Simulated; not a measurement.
Single-point calculation, with input and output: BN (charge −0.5)

BN (F-43m, 2 atoms in the cell, total charge −0.5), computed with DFT PBE, scalar-relativistic, plane waves, PAW, no spin polarisation.

The structure derives from a Materials Project entry.

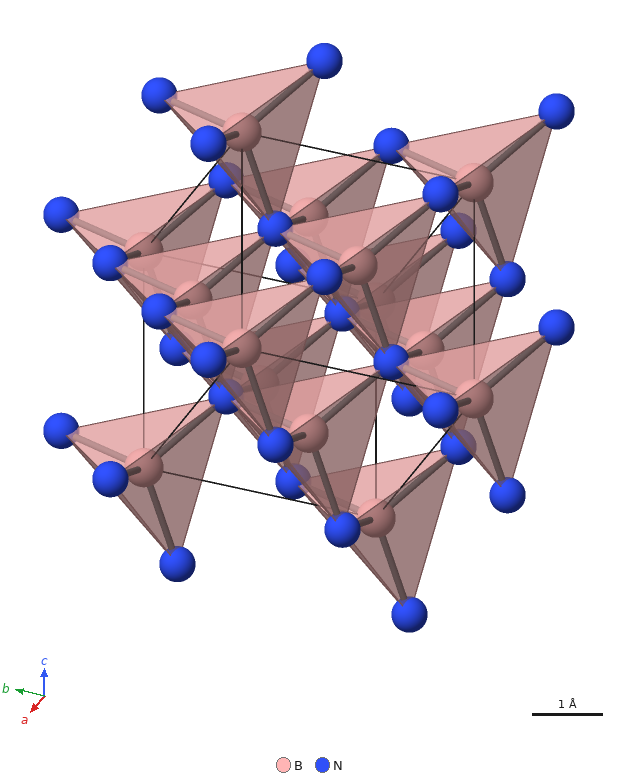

Figure 1. The input geometry (polyhedral view of the cell 4 times as large as that of the calculation, set on its symmetry axes, seen at an oblique angle; polyhedra are completed across the faces of the cell).

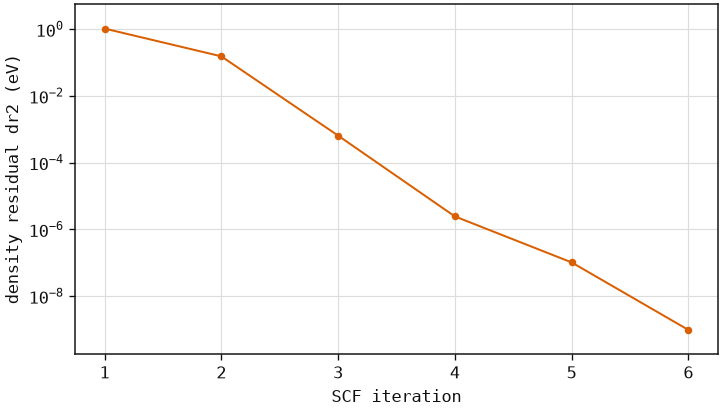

Figure 2. Convergence of the self-consistent field: density residual dr2 against the SCF iteration. The residual falls at every step.

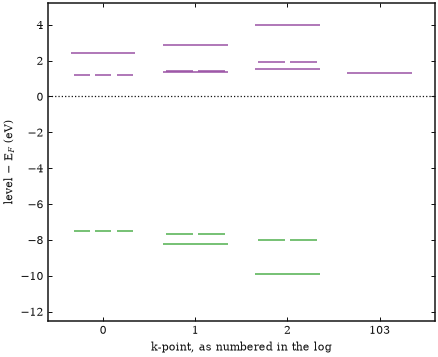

Figure 3. Kohn–Sham levels near the Fermi level (dotted) at the few k-points that the log prints; levels within 0.02 eV of each other stand side by side. The system is metallic on the full mesh.

The input and output of the run follow.

Input file
```yaml
crystal:
  lattice:
    - [0.0, 1.813001, 1.813001]
    - [1.813001, 0.0, 1.813001]
    - [1.813001, 1.813001, 0.0]
  atoms:
    - { symbol: B, position: [0.0, 0.0, 0.0] }
    - { symbol: "N", position: [0.75, 0.75, 0.75] }
total_charge: -0.5
basis:
  ecutwfc: 420
  fft_grid_basis: typed
kpoints:
  mp_grid: { grid: [14, 14, 14] }
hamiltonian:
  xc: pbe
scf:
  occupations: { method: gaussian, width: 0.05 }
output:
  forces: true
  stress: true
  eigenvalues: true
  bader: true
  write_density: true
  volumetric_format: npy
```

Launch command:
```bash
dft run input.yaml --threads 2 --pin off --max-ram 4096MiB --backend cpu --events-out ev --progress --plain --runs-dir out
```

Log
```
Engine: dft, x86_64-unknown-linux-gnu
Pseudopotentials: kind: paw
Pseudopotential: B, paw, valence charge 3, recommended cutoff 420 eV (normal), B.paw
Pseudopotential: N, paw, valence charge 5, recommended cutoff 420 eV (normal), N.paw
Functional definition: PBE
  parameter kappa = 0.804
  parameter beta = 0.06672455060314922
  exchange = pbe_x(kappa = kappa, mu = beta*pi^2/3)
  correlation = pbe_c(beta = beta)
Crystal: 2 atoms, lattice volume = 11.919 Å³
Basis set: ecut = 420 eV, 259 PW (Γ), exchange–correlation on 36×36×36 points (8 copies of the dense FFT grid, shifted against one another)
Bands: 9, of which v1, the nominal top of the filled ones, is band 4 counted from 1 (3 counted from 0)
Symmetry: 24 space group operations
Space group: F-43m (ITA 216), of the structure as read, at distance tolerance 2.3e-5 Å
k-points: 104 of 2744 (time reversal used)
Non-local potential: B, projectors of the file, l = 0: 2, l = 1: 2, l = 2: 1
Non-local potential: N, projectors of the file, l = 0: 2, l = 1: 2, l = 2: 1
PAW form: soft (Blöchl's): semilocal exchange-correlation on the pseudo side does not see the compensation charge
PAW one-centre angular grid: B, 110 points (default); XC on 64 Gauss nodes
PAW one-centre angular grid: N, 110 points (default); XC on 64 Gauss nodes
Initial density: superposition of atomic densities (neutral atoms scaled as one to the charged cell's electrons: chi_scale 0, normalization atom), corrected by the library's trained network
Initial wavefunctions: pseudopotential atomic-orbital guess
Functional: x = pbe(κ = 0.804, μ = 0.2195149727645171), c = pbe(β = 0.06672455060314922)
SCF iter   1: F=—  HF=-533.886817 eV  |F-HF|=—  |Δ(HF+E_count)|=         —  Δρ=9.92e-2  dr2=1.04e0  ethr=1.77e-3  ⟨swp⟩=4.2  Hψ=5541  notcnv=0
preconditioner: auto → none  [metal: Δε(μ)=0.023 eV  Ē_g=20.702 eV  σ=0.050 eV  W_gap=0.25  n_scr=0 (ndim 8)  ℏωp=31.4 eV  f_vac=0.000  D(μ)=0.69/eV (n_scr^D=8)]
SCF iter   2: F=—  HF=-533.620543 eV  |F-HF|=—  |Δ(HF+E_count)|=   2.66e-1  Δρ=3.68e-2  dr2=1.53e-1  ethr=1.77e-3  ⟨swp⟩=3.0  Hψ=2584  notcnv=0  defer=69
SCF iter   3: F=—  HF=-533.577238 eV  |F-HF|=—  |Δ(HF+E_count)|=   4.33e-2  Δρ=3.86e-3  dr2=6.44e-4  ethr=1.77e-3  ⟨swp⟩=2.8  Hψ=1662  notcnv=0  defer=69
SCF iter   4: F=—  HF=-533.577297 eV  |F-HF|=—  |Δ(HF+E_count)|=   5.89e-5  Δρ=1.70e-4  dr2=2.44e-6  ethr=7.58e-6  ⟨swp⟩=1.2  Hψ=895  notcnv=0  defer=69
SCF iter   5: F=—  HF=-533.577301 eV  |F-HF|=—  |Δ(HF+E_count)|=   3.63e-6  Δρ=5.29e-5  dr2=1.02e-7  ethr=2.87e-8  ⟨swp⟩=2.2  Hψ=1366  notcnv=0  defer=69
SCF iter   6: F=-533.577301 eV  HF=-533.577301 eV  |F-HF|=1.37e-10  |Δ(HF+E_count)|=   6.71e-8  Δρ=4.87e-6  dr2=9.68e-10  ethr=1.18e-9  ⟨swp⟩=7.2  Hψ=4664  notcnv=0
SCF 1 converged in 6 iterations: F = -533.577301 eV  dr2 = 9.68e-10
  greatest PAW one-centre occupation: 0.806 electrons in one spin orbital (limit 2), on the N atom at site 1 (counted from 0), in its partial waves of l = 0
SCF converged after 6 iterations
Free energy (F): -533.577301 eV
Harris-Foulkes:  -533.577301 eV  (|F-HF|=1.37e-10)
Internal energy: -533.576199 eV  (E = F + TS)
E sigma→0 (E₀):  -533.576750 eV
Entropy (-TS):   -0.001101 eV (-0.551 meV/atom)
Fermi energy:    18.350864 eV
--- Per-component energies (eV) ---
  E_band       = 32.042862
  E_kinetic    = 198.656646
  E_local      = -175.927139  (includes V_loc(G=0)·N_el)
  E_nonlocal   = 58.437811
  E_hartree    = 49.090007
  E_xc         = -99.637112
  E_vxc        = -124.348531  (∫ρ·V_xc dr)
  E_paw        = -206.899273  (= ΣΔE_a)
  E_vpaw       = -22.955891  (= ΣTr[D̂ρ^β])
  E_aug_tail   = 0.000102  (compensation charges beyond the density's cutoff)
  E_ewald      = -357.297240
  E_smearing   = -0.001101  (= −TS)
  E_closure    = -0.000000  (closes the sum)
  E_deformation_potential = -10.296761  (in the stress; not in F)
  Σ components = -533.577301   (vs F -533.577301, Δ=0.00e0)
--- Forces (eV/Å), atoms counted from 1 ---
  atom   1  B     -0.00000000     0.00000000     0.00000000
  atom   2  N     -0.00000000     0.00000000     0.00000000
  max |Σ_I F_I| component: 3.02e-16 eV/Å
--- Stress (GPa, compression-positive) ---
      -10.949018       0.000000      -0.000000
        0.000000     -10.949018       0.000000
       -0.000000       0.000000     -10.949018
  P = ⅓ Tr σ = -10.9490 GPa (-109.490 kbar)
--- Band table (eV; the first three rows and the last of 104) ---
  k-point 0: bands = ["-9.4291", "10.8260", "10.8260", "10.8260", "19.5726", "19.5726", "19.5726", "20.7531", "35.0010"]
  k-point 1: bands = ["-9.3047", "10.1331", "10.6920", "10.6920", "19.6883", "19.7766", "19.7766", "21.2245", "34.8576"]
  k-point 2: bands = ["-8.9349", "8.4562", "10.3479", "10.3479", "19.8900", "20.2825", "20.2825", "22.3565", "34.4355"]
  k-point 103: bands = ["-3.5340", "3.0232", "4.0501", "4.3406", "19.6816", "24.0598", "24.4047", "26.2727", "29.9253"]
--- Bader charges: 2 sites ---
  site symbol  charge [e]  shift [e]
     0      B      1.9112     0.0000
     1      N     -2.4112     0.0000
  estimated error of the sums over rays = 3.5e-4 e
```

Results in brief

| quantity | value |
| --- | --- |
| outcome | converged |
| space group (tolerance 0.01 Å) | F-43m (216) |
| electrons treated | 8.500 |
| free energy | −533.5773 eV |
| Fermi energy | 18.351 eV |
| gap on the k-point mesh | none (metallic) |
| pressure | −10.95 GPa |
| largest force (length of the vector) | under 0.001 eV/Å |
| hardware | 2 threads of Intel Xeon (Granite Rapids), 64 GiB of memory available, shared host |
| wall time | 6.6 s (CPU time 13 s) |
| peak memory | 0.31 GiB |
